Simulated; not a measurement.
# Density of states of HfB₂

HfB₂ (space group P6/mmm, No. 191); a = 3.140 Å and c = 3.480 Å. A PBE calculation by the program (a plane-wave cutoff of 420 eV and 12 × 12 × 10 k-points); the density of states was taken on 24 × 24 × 18 k-points. Zero is the Fermi level. The Hf 4f peak near −11.8 eV runs off the scale; it reaches 110.

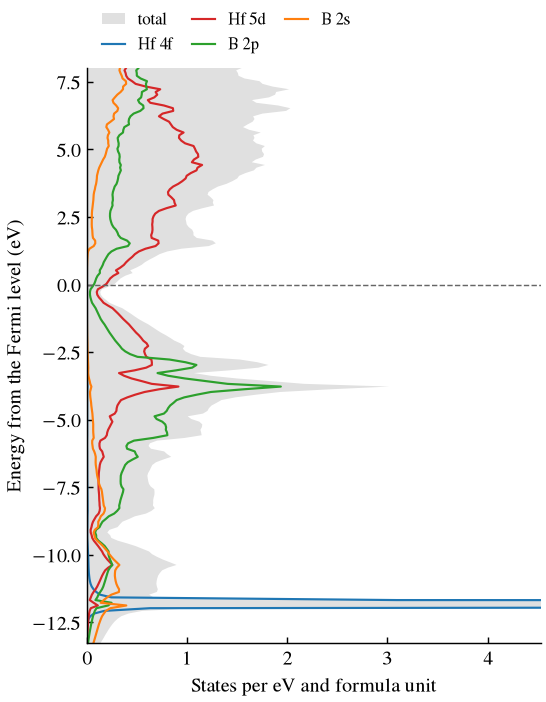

At the Fermi level lie 0.26 states per eV and formula unit, mostly Hf 5d (70 %) with B 2p (27 %). The tallest filled peak in the plot stands near −11.8 eV and is almost purely Hf 4f (98 %).

PBE puts filled localised shells such as Hf 4f too close to the Fermi level. Spin–orbit coupling is left out; it splits the Hf 4f level in two, over 1 eV apart. PBE also puts this level too high.

Cost of the run (SCF, bands and DOS, PBE, HfB2, 3 atoms, k-mesh 12×12×10, cutoff 420 eV, dense mesh 24×24×18): 5.2 s of wall time on 4 threads of AMD EPYC 7B13 (Zen 3), shared host.
